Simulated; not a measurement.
# CoO: crystal structure

CoO in the cubic space group Fm3̄m, a = 4.167 Å. The picture shows the structure after relaxing cell and atoms with PBEsol.

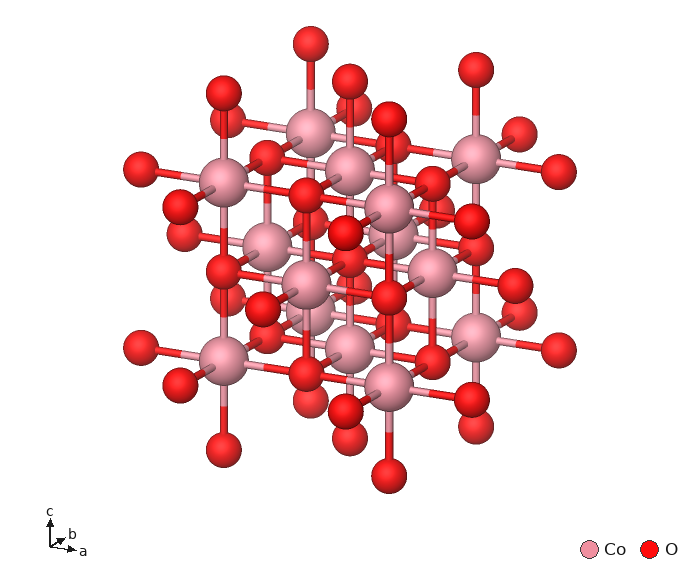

Atoms beyond the cell are drawn where they complete the neighbours of those inside.

Around each Co lie six O, at the corners of a regular octahedron, 2.08 Å away. The CoO₆ octahedra share edges and corners with one another. Each O is bound to six Co. Taken together, the bonds run through the whole crystal in three dimensions.

With 4 formula units in a cell of 72.3 Å³ the density is 6.88 g/cm³.

The run (cell relaxation, PBEsol, spin-polarised, CoO, 2 atoms, k-mesh 16×16×16, cutoff 420 eV) took 7.8 s on 4 threads of Arm Neoverse V2, shared host.
